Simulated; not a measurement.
## Meshes and cutoff for the phonons of KF (Carobbiite, Fm-3m)

How do the frequencies of KF (Carobbiite, Fm-3m) move with q mesh, k mesh and cutoff?

Method: DFT LDA, scalar-relativistic, plane waves, PAW; PAW set soft_1.

### 1. The structure

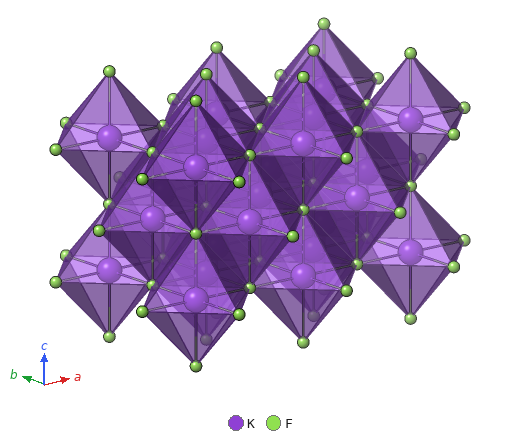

The cell as given, from a free direction (potassium purple, fluorine green). 2×1×1 cells are drawn. This picture shows the conventional cell, with its axes. Some periodic images of atoms are drawn too.

### 2. Tight relaxation

Phonons need a cell at rest on their own settings, so the relaxation is repeated with tight tolerances on forces and stress, using the mesh and the filling of the phonon run that follows.

Contents of input.yaml:

```yaml
crystal:
  lattice:
    - [0.0, 2.5810340524, 2.5810340524]
    - [2.5810340524, 0.0, 2.5810340524]
    - [2.5810340524, 2.5810340524, 0.0]
  atoms:
    - { symbol: K, position: [0.0, 0.0, 0.0] }
    - { symbol: F, position: [0.5, 0.5, 0.5] }
kpoints:
  mp_grid: { grid: [8, 8, 8] }
hamiltonian:
  xc: lda
  pseudopotentials: { kind: paw, paw: { folder: soft_1 }, xc_functional: pbe }
scf:
  occupations: { method: fixed }
output:
  forces: true
  stress: true
  eigenvalues: true
relax:
  adjacent_minimum: "off"
  f_tol: 0.001
  max_steps: 60
  cell: { stress_tol: 0.01 }
```

Launch:

```sh
dft run input.yaml --threads 4 --pin off --max-ram 10240MiB --backend cpu --events-out ev --progress --plain --runs-dir out
```

Numbers of over 12 decimals in the logs are rounded to 6 here.

Log:

```text
Engine: dft, x86_64-unknown-linux-gnu
Pseudopotentials: kind: paw
Pseudopotential: K, paw, valence charge 9, recommended cutoff 420 eV (normal), soft_1/K.paw
Pseudopotential: F, paw, valence charge 7, recommended cutoff 420 eV (normal), soft_1/F.paw
Functional definition: SPW92
  exchange = slater_x
  correlation = pw_c
Crystal: 2 atoms, lattice volume = 34.388 Å³
Basis set: ecut = 420 eV, 645 PW (Γ)
[...]
--- Relaxed structure (1 steps of the walk, 1 accepted, 1 SCFs on fresh bases) ---
  F+E_penalty+E_count = -2292.78211183 eV   max|allowed force component| = 1.660e-29 eV/Å   (the final SCF, on the basis selected at the relaxed cell)
  cell:  # Å, volume = 34.3883 Å³
    - [0.0, 2.5810340524, 2.5810340524]
    - [2.5810340524, 0.0, 2.5810340524]
    - [2.5810340524, 2.5810340524, 0.0]
  atoms:
    - { symbol: K, position: [0.0, 0.0, 0.0] }
    - { symbol: F, position: [0.5, 0.5, 0.5] }
[key lines of the parts left out:]
SCF converged after 6 iterations
Free energy (F): -2292.782112 eV
Fermi energy:    1.768267 eV
P = ⅓ Tr σ = 0.0009 GPa (0.009 kbar)
```

Run time: 1.3 s. Hardware: 4 threads of Intel Xeon Platinum 8488C (Sapphire Rapids), shared host; peak memory 0.3 GiB.

Little changed from the start: no atom moved by 0.005 Å and no cell edge by 0.1 %.

This step gave:

```
pressure           : 9.19e-4 GPa
gap on the k-mesh  : 6.366 eV
volume per atom    : 17.19 Å³
direct gap on mesh : 6.366 eV
```

The forces vanish by symmetry and the pressure is 0.001 GPa, within the tolerances set. The cell now holds 17.19 Å³/atom.

### 3. Response at finite wavevector

Stability and thermal properties need the whole zone. Linear response on a 4×4×4 q mesh gives force constants as far as a supercell of that size would, and the tensors from the zone-centre run are typed in so that the long-range dipole term is interpolated apart.

input.yaml, the sections that differ from step 2:

```yaml
output:
  eigenvalues: true
phonons:
  method: dfpt
  qmesh: [4, 4, 4]
  temperatures: { t_max: 1000, t_step: 50 }
  qpath:
    path:
      - [[0.0, 0.0, 0.0], [0.5, 0.0, 0.5], [0.625, 0.25, 0.625]]
      - [[0.375, 0.375, 0.75], [0.0, 0.0, 0.0], [0.5, 0.5, 0.5], [0.5, 0.25, 0.75], [0.5, 0.0, 0.5]]
    npoints: 10
  non_analytic_term:
    high_frequency_dielectric_tensor: [[2.0972, 0.0, 0.0], [0.0, 2.0972, 0.0], [0.0, 0.0, 2.0972]]
    born_effective_charges:
      - { species: K, tensor: [[1.1497, 0.0, 0.0], [0.0, 1.1497, 0.0], [0.0, 0.0, 1.1497]] }
      - { species: F, tensor: [[-1.1497, 0.0, 0.0], [0.0, -1.1497, 0.0], [0.0, 0.0, -1.1497]] }
    source: "zone-centre run at this cell"
# crystal, kpoints, hamiltonian, scf: as in step 2
# relax: removed
```

Log:

```text
[...]
Crystal: 2 atoms, lattice volume = 34.388 Å³
Basis set: ecut = 420 eV, 645 PW (Γ), exchange–correlation on 50×50×50 points (8 copies of the dense FFT grid, shifted against one another)
Bands: 12, of which v1, the nominal top of the filled ones, is band 8 counted from 1 (7 counted from 0)
Symmetry: 48 space group operations
k-points: 29 of 512
[...]
SCF iter   1: F=—  HF=-2296.118837 eV  |F-HF|=—  |Δ(HF+E_count)|=         —  Δρ=2.17e-1  dr2=1.38e1  ethr=3.10e-3  ⟨swp⟩=4.7  Hψ=1957  notcnv=0  defer=35
[...]
SCF iter  10: F=-2292.782111 eV  HF=-2292.782111 eV  |F-HF|=1.36e-12  |Δ(HF+E_count)|=  3.86e-10  Δρ=5.92e-8  dr2=1.33e-12  ethr=1.00e-12  ⟨swp⟩=5.1  Hψ=2147  notcnv=0
SCF 1 converged in 10 iterations: F = -2292.782111 eV  dr2 = 1.33e-12
[...]
NSCF: frozen V_eff on 29 k-points
[...]
DFPT response loops at q = (0, 0, 0) (fractional): preconditioner auto → none (the input reference at scf.mixing.eps_inf says where Resta's filter doesn't serve); β = 0.50; Broyden in place of MSR1
[...]
SCF converged after 10 iterations
Free energy (F): -2292.782111 eV
[...]
Internal energy: -2292.782111 eV  (E = F + TS)
E sigma→0 (E₀):  -2292.782111 eV
Fermi energy:    1.768265 eV
[...]
--- Band table (eV; the first three rows and the last of 29) ---
  k-point 0: bands = [... 4 lower, -6.9833, 1.7683, 1.7683, 1.7683, 8.1343, 12.5657, 12.5657, 12.5657]
  k-point 1: bands = [... 4 lower, -6.9899, 1.5938, 1.6967, 1.6967, 8.6161, 12.2776, 12.8030, 12.8030]
  k-point 2: bands = [... 4 lower, -7.0056, 1.2297, 1.5294, 1.5294, 9.7769, 11.9279, 13.4001, 13.4001]
  k-point 28: bands = [... 4 lower, -7.0876, 1.2537, 1.6507, 1.6507, 11.5638, 11.5638, 13.4317, 15.7531]
--- Phonons (Γ-DFPT): 2 representative perturbations + reference (Σ response iterations 6) ---
  ASR residual: 4.822e-5 → 0.000e0 eV/Å²; symmetrization residual: 8.470e-7 eV/Å²
  ASR residual per site (eV/Å²): 1.82e-5 4.82e-5
  Γ frequencies (cm⁻¹): 0.00 0.00 0.00 210.68 210.68 210.68
--- Phonons (arbitrary-q DFPT): 8 irreducible q on the 4×4×4 mesh ---
  q = [0.0000, 0.0000, 0.0000] (star 1, of the zone-centre solve; hermiticity 8.12e-7, symmetrization 6.41e-13): -0.00 0.00 0.00 210.68 210.68 210.68
  q = [0.0000, 0.0000, 0.2500] (star 8, 2 solved perturbations on 288 of 512 k-point pairs; hermiticity 3.01e-7, symmetrization 2.17e-13): 86.17 86.17 127.30 204.53 204.53 317.90
[...]
q = [0.0000, 0.2500, 0.2500] (star 6, 4 solved perturbations in 528 linear systems a pass and spin channel, the states on 164 of 512 k-point pairs; hermiticity 2.86e-7, symmetrization 2.04e-13): 62.72 62.72 160.94 214.81 214.81 277.60
[...]
sum rule: each row above includes the acoustic sum rule's correction from the zone centre's row sums; it moved no ω² by more than (0.83 cm⁻¹)²
  mesh force constants: q→R imaginary residual 3.98e-18; ASR residual 4.822e-5 → 0.000e0 eV/Å²; symmetrization residual 1.776e-15 eV/Å²
  interpolated dispersion: 63 rows × 6 modes
  density of states and harmonic sums: on the 24×24×24 q-mesh, interpolated from the force constants of a 4×4×4 supercell (with the dipole–dipole term of supplied tensors)
  largest difference from the sums on the solved wave vectors: F 1.16e-2 eV, S 1.56e-5 and C_V 4.00e-6 eV/K
  zero-point energy: 0.066138 eV/cell   skipped modes (ω ≤ 0): 3   left out of the sums: 3.62e-5 of the cell's modes: C_V's classical limit lies that fraction below 3 k_B per atom; for a crystal, a wire or a layer, F and S can be off by more, and a phonons.interpolated_qmesh denser along its periods is the remedy for the sampling
```

The job ended after 47 s (4 threads; peak memory 0.77 GiB; 2.4 min of CPU time).

Numbers from this step:

| Quantity | Value |
| --- | --- |
| sum-rule residual before enforcement | 4.82e-5 eV/Å² |
| lowest frequency on the path | 0 cm⁻¹ |
| point group | m-3m |
| highest frequency on the path or at a solved wavevector | 339 cm⁻¹ |
| mean frequency | 177.8 cm⁻¹ |
| Debye temperature (second moment) | 349 K |
| logarithmic mean frequency | 166.1 cm⁻¹ |
| highest optical mode at the zone centre (no LO-TO term) | 210.7 cm⁻¹ |
| lowest optical zone-centre mode | 210.7 cm⁻¹ |
| lowest mode on the q mesh (acoustic modes at Γ apart) | 62.72 cm⁻¹ |
| zero-point energy per atom | 33.07 meV |
| heat capacity at 300 K | 23.35 J/(mol atoms K) |
| vibrational entropy at 300 K | 31.44 J/(mol atoms K) |

Frequencies (cm⁻¹) solved at each irreducible wavevector; negative means imaginary. Frequencies by wavevector, by row:

| q in reciprocal lattice units | star | mode 1 | mode 2 | mode 3 | mode 4 | mode 5 | mode 6 |
| --- | --- | --- | --- | --- | --- | --- | --- |
| 0 0 0 | 1 | 0 | 0 | 0 | 210.7 | 210.7 | 210.7 |
| 0 0 0.25 | 8 | 86.2 | 86.2 | 127.3 | 204.5 | 204.5 | 317.9 |
| 0 0 -0.5 | 4 | 129.1 | 129.1 | 193.4 | 193.4 | 210.1 | 275.1 |
| 0 0.25 0.25 | 6 | 62.7 | 62.7 | 160.9 | 214.8 | 214.8 | 277.6 |
| 0 0.25 -0.5 | 24 | 107.3 | 139.3 | 168.2 | 207.5 | 215.7 | 248.3 |
| 0 0.25 -0.25 | 12 | 106.2 | 129 | 179.1 | 192.6 | 219.6 | 267.7 |
| 0 -0.5 -0.5 | 3 | 87.1 | 87.1 | 170 | 217.9 | 217.9 | 227.9 |
| 0.25 -0.5 -0.25 | 6 | 135.7 | 135.7 | 151.6 | 214.7 | 223.4 | 223.4 |

Interpolated from a 4×4×4 q mesh, with the LO-TO term (at Γ the limit along the path; where Γ stands inside the path, tables give the limit on arrival). Phonon branches along the path, in cm⁻¹:

| point | branch 1 | branch 2 | branch 3 | branch 4 | branch 5 | branch 6 |
| --- | --- | --- | --- | --- | --- | --- |
| Γ | 0 | 0 | 0 | 211 | 211 | 339 |
| X | 87 | 87 | 170 | 218 | 218 | 228 |
| U | 111 | 151 | 152 | 208 | 225 | 230 |
| jump to K | 111 | 151 | 152 | 208 | 225 | 230 |
| Γ | 0 | 0 | 0 | 211 | 211 | 339 |
| L | 129 | 129 | 193 | 193 | 210 | 275 |
| W | 136 | 136 | 152 | 215 | 223 | 223 |
| X | 87 | 87 | 170 | 218 | 218 | 228 |

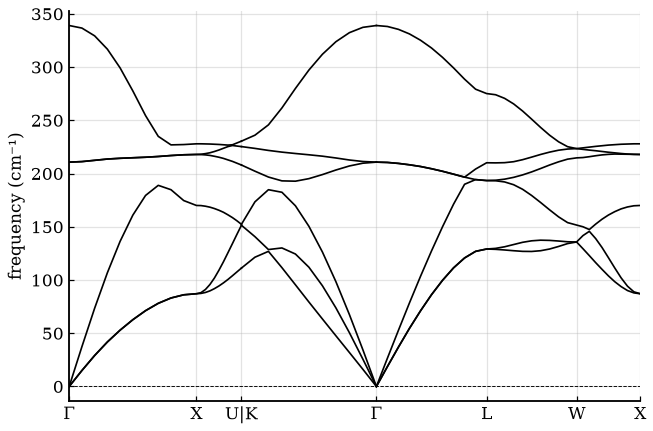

Phonon branches along the path.

Symmetry leaves 8 wavevectors to solve. The lowest mode among them, the acoustic zeros apart, lies at q = (0, 0.25, 0.25) and is real, 62.7 cm⁻¹.

### 4. Another q mesh, q mesh 2×2×2

The q mesh is changed to 2×2×2, to see how far the force constants must reach.

Edit input.yaml of step 3 so:

```diff
@@ -19,3 +19,3 @@
   method: dfpt
-  qmesh: [4, 4, 4]
+  qmesh: [2, 2, 2]
   temperatures: { t_max: 1000, t_step: 50 }
```

Log:

```text
[...]
Crystal: 2 atoms, lattice volume = 34.388 Å³
Basis set: ecut = 420 eV, 645 PW (Γ), exchange–correlation on 50×50×50 points (8 copies of the dense FFT grid, shifted against one another)
Bands: 12, of which v1, the nominal top of the filled ones, is band 8 counted from 1 (7 counted from 0)
Symmetry: 48 space group operations
k-points: 29 of 512
[...]
SCF iter   1: F=—  HF=-2296.118837 eV  |F-HF|=—  |Δ(HF+E_count)|=         —  Δρ=2.17e-1  dr2=1.38e1  ethr=3.10e-3  ⟨swp⟩=4.7  Hψ=1957  notcnv=0  defer=35
[...]
SCF iter  10: F=-2292.782111 eV  HF=-2292.782111 eV  |F-HF|=1.36e-12  |Δ(HF+E_count)|=  3.86e-10  Δρ=5.92e-8  dr2=1.33e-12  ethr=1.00e-12  ⟨swp⟩=5.1  Hψ=2147  notcnv=0
SCF 1 converged in 10 iterations: F = -2292.782111 eV  dr2 = 1.33e-12
[...]
SCF converged after 10 iterations
Free energy (F): -2292.782111 eV
[...]
Internal energy: -2292.782111 eV  (E = F + TS)
E sigma→0 (E₀):  -2292.782111 eV
Fermi energy:    1.768265 eV
[...]
--- Band table (eV; the first three rows and the last of 29) ---
  k-point 0: bands = [... 4 lower, -6.9833, 1.7683, 1.7683, 1.7683, 8.1343, 12.5657, 12.5657, 12.5657]
  k-point 1: bands = [... 4 lower, -6.9899, 1.5938, 1.6967, 1.6967, 8.6161, 12.2776, 12.8030, 12.8030]
  k-point 2: bands = [... 4 lower, -7.0056, 1.2297, 1.5294, 1.5294, 9.7769, 11.9279, 13.4001, 13.4001]
  k-point 28: bands = [... 4 lower, -7.0876, 1.2537, 1.6507, 1.6507, 11.5638, 11.5638, 13.4317, 15.7531]
[...]
ASR residual: 4.822e-5 → 0.000e0 eV/Å²; symmetrization residual: 8.470e-7 eV/Å²
  ASR residual per site (eV/Å²): 1.82e-5 4.82e-5
  Γ frequencies (cm⁻¹): 0.00 0.00 0.00 210.68 210.68 210.68
--- Phonons (arbitrary-q DFPT): 3 irreducible q on the 2×2×2 mesh ---
[...]
interpolated dispersion: 63 rows × 6 modes
[...]
```

Run time: 5.4 s. Hardware: 4 threads; peak memory 0.54 GiB; 19 s of CPU time.

This step gave:

```
Debye temperature (second moment)                     : 348 K
logarithmic mean frequency                            : 166.5 cm⁻¹
lowest mode on the q mesh (acoustic modes at Γ apart) : 87.07 cm⁻¹
vibrational entropy at 300 K                          : 31.37 J/(mol atoms K)
```

Frequencies (cm⁻¹) solved at each irreducible wavevector; negative means imaginary. Frequencies by wavevector, by row:

| q in reciprocal lattice units | star | mode 1 | mode 2 | mode 3 | mode 4 | mode 5 | mode 6 |
| --- | --- | --- | --- | --- | --- | --- | --- |
| 0 0 0 | 1 | 0 | 0 | 0 | 210.7 | 210.7 | 210.7 |
| 0 0 -0.5 | 4 | 129.1 | 129.1 | 193.4 | 193.4 | 210.1 | 275.1 |
| 0 -0.5 -0.5 | 3 | 87.1 | 87.1 | 170 | 217.9 | 217.9 | 227.9 |

Interpolated from a 2×2×2 q mesh, rough between the solved points, with the LO-TO term (at Γ the limit along the path; where Γ stands inside the path, tables give the limit on arrival). Phonon branches along the path, in cm⁻¹:

| point | branch 1 | branch 2 | branch 3 | branch 4 | branch 5 | branch 6 |
| --- | --- | --- | --- | --- | --- | --- |
| Γ | 0 | 0 | 0 | 211 | 211 | 339 |
| X | 87 | 87 | 170 | 218 | 218 | 228 |
| U | 105 | 150 | 152 | 207 | 224 | 230 |
| jump to K | 105 | 150 | 152 | 207 | 224 | 230 |
| Γ | 0 | 0 | 0 | 211 | 211 | 339 |
| L | 129 | 129 | 193 | 193 | 210 | 275 |
| W | 135 | 135 | 150 | 200 | 228 | 228 |
| X | 87 | 87 | 170 | 218 | 218 | 228 |

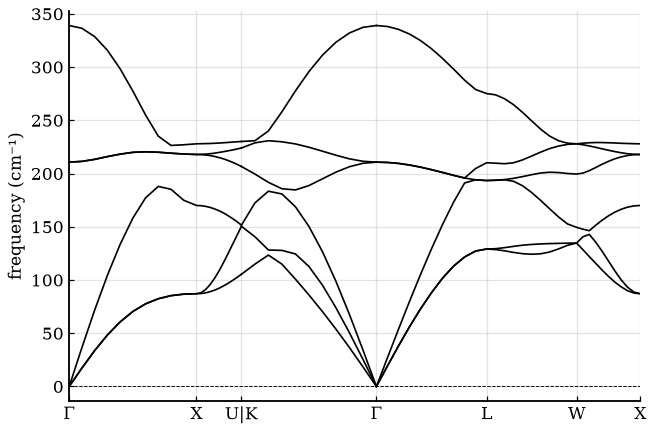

Phonon branches along the path.

The mean frequency is 177.8 cm⁻¹, +0.0 cm⁻¹ against the base run.

The highest branch reaches 339 cm⁻¹ on this path, at Γ. No branch goes imaginary on this path.

### 5. Another q mesh, k-mesh 9×9×9, q mesh 3×3×3

The q mesh is changed to 3×3×3, to see how far the force constants must reach; the k mesh is 9×9×9, against 8×8×8 in the base run, so that the q mesh divides it.

Edit input.yaml of step 4 so:

```diff
@@ -9,3 +9,3 @@
 kpoints:
-  mp_grid: { grid: [8, 8, 8] }
+  mp_grid: { grid: [9, 9, 9] }
 hamiltonian:
@@ -19,3 +19,3 @@
   method: dfpt
-  qmesh: [2, 2, 2]
+  qmesh: [3, 3, 3]
   temperatures: { t_max: 1000, t_step: 50 }
```

Log:

```text
[...]
Crystal: 2 atoms, lattice volume = 34.388 Å³
Basis set: ecut = 420 eV, 645 PW (Γ), exchange–correlation on 50×50×50 points (8 copies of the dense FFT grid, shifted against one another)
Bands: 12, of which v1, the nominal top of the filled ones, is band 8 counted from 1 (7 counted from 0)
Symmetry: 48 space group operations
k-points: 35 of 729
[...]
k-point 34: bands = [... 4 lower, -7.0920, 1.2539, 1.5955, 1.6592, 11.2617, 11.8655, 13.4612, 15.7767]
[...]
ASR residual: 2.407e-5 → 0.000e0 eV/Å²; symmetrization residual: 5.701e-7 eV/Å²
  ASR residual per site (eV/Å²): 1.82e-5 2.41e-5
  Γ frequencies (cm⁻¹): 0.00 0.00 0.00 210.68 210.68 210.68
--- Phonons (arbitrary-q DFPT): 4 irreducible q on the 3×3×3 mesh ---
[...]
interpolated dispersion: 63 rows × 6 modes
[...]
[key lines of the parts left out:]
SCF converged after 10 iterations
Free energy (F): -2292.782084 eV
Fermi energy:    1.768260 eV
```

Run time: 18 s. Hardware: 4 threads; peak memory 0.71 GiB; 66 s of CPU time.

The mean frequency is 177.7 cm⁻¹, -0.1 cm⁻¹ against the base run, whose k mesh differs too.

### 6. Another q mesh, k-mesh 12×12×12, q mesh 6×6×6

The q mesh is changed to 6×6×6, to see how far the force constants must reach; the k mesh is 12×12×12, against 8×8×8 in the base run, so that the q mesh divides it.

Edit input.yaml of step 5 so:

```diff
@@ -9,3 +9,3 @@
 kpoints:
-  mp_grid: { grid: [9, 9, 9] }
+  mp_grid: { grid: [12, 12, 12] }
 hamiltonian:
@@ -19,3 +19,3 @@
   method: dfpt
-  qmesh: [3, 3, 3]
+  qmesh: [6, 6, 6]
   temperatures: { t_max: 1000, t_step: 50 }
```

Log:

```text
[...]
Crystal: 2 atoms, lattice volume = 34.388 Å³
Basis set: ecut = 420 eV, 645 PW (Γ), exchange–correlation on 50×50×50 points (8 copies of the dense FFT grid, shifted against one another)
Bands: 12, of which v1, the nominal top of the filled ones, is band 8 counted from 1 (7 counted from 0)
Symmetry: 48 space group operations
k-points: 72 of 1728
[...]
k-point 71: bands = [... 4 lower, -7.0876, 1.2537, 1.6507, 1.6507, 11.5638, 11.5638, 13.4317, 15.7531]
[...]
ASR residual: 5.642e-5 → 0.000e0 eV/Å²; symmetrization residual: 2.764e-7 eV/Å²
  ASR residual per site (eV/Å²): 1.69e-5 5.64e-5
  Γ frequencies (cm⁻¹): 0.00 0.00 0.00 210.68 210.68 210.68
--- Phonons (arbitrary-q DFPT): 16 irreducible q on the 6×6×6 mesh ---
[...]
interpolated dispersion: 63 rows × 6 modes
[...]
[key lines of the parts left out:]
SCF converged after 10 iterations
Free energy (F): -2292.782111 eV
Fermi energy:    1.768266 eV
```

It took 5.9 min on 4 threads; peak memory 1.8 GiB; 22 min of CPU time.

Frequencies (cm⁻¹) solved at each irreducible wavevector; negative means imaginary. Frequencies by wavevector, by row:

| q in reciprocal lattice units | star | mode 1 | mode 2 | mode 3 | mode 4 | mode 5 | mode 6 |
| --- | --- | --- | --- | --- | --- | --- | --- |
| 0 0 0 | 1 | 0 | 0 | 0 | 210.7 | 210.7 | 210.7 |
| 0 0 0.1667 | 8 | 59.9 | 59.9 | 86.4 | 207.9 | 207.9 | 329.5 |
| 0 0 0.3333 | 8 | 108 | 108 | 164.8 | 200 | 200 | 302.2 |
| 0 0 -0.5 | 4 | 129.1 | 129.1 | 193.4 | 193.4 | 210.1 | 275.1 |
| 0 0.1667 0.1667 | 6 | 44.8 | 44.8 | 117.5 | 212.9 | 212.9 | 310.2 |
| 0 0.1667 0.3333 | 24 | 81.3 | 96.5 | 161.4 | 205.9 | 210.9 | 286.7 |
| 0 0.1667 -0.5 | 24 | 117.7 | 139.4 | 179.7 | 201.2 | 210.6 | 262.8 |
| 0 0.1667 -0.3333 | 24 | 113.8 | 129 | 184.2 | 192.8 | 212.7 | 271.9 |
| 0 0.1667 -0.1667 | 12 | 69.7 | 102.6 | 137.9 | 198.9 | 215.2 | 305.7 |
| 0 0.3333 0.3333 | 6 | 76.1 | 76.1 | 186.8 | 216.5 | 216.5 | 241.9 |
| 0 0.3333 -0.5 | 24 | 97.2 | 119.4 | 169.9 | 213 | 220.4 | 233.2 |
| 0 0.3333 -0.3333 | 12 | 122.1 | 139 | 175.3 | 201.3 | 223.8 | 236 |
| 0 -0.5 -0.5 | 3 | 87.1 | 87.1 | 170 | 217.9 | 217.9 | 227.9 |
| 0.1667 0.3333 -0.5 | 24 | 101.8 | 125.4 | 171.9 | 206.4 | 219.2 | 253 |
| 0.1667 0.3333 -0.3333 | 24 | 128.4 | 137.2 | 168.4 | 206.8 | 219.4 | 238 |
| 0.1667 -0.5 -0.3333 | 12 | 114.2 | 136.4 | 153.9 | 217.1 | 220.8 | 225.8 |

The mean frequency is 177.8 cm⁻¹, +0.0 cm⁻¹ against the base run, whose k mesh differs too.

[end of part 1 of 3]

[Logs are printed without paths, hosts, clocks, repeated set-up lines and the standing remarks that a program may print on its own settings, such as how far it seeks lower states.]

[Hosts, paths, dates, database ids (printed as entryN), source tags and the programs' standing remarks are cut or masked in the printed files.]
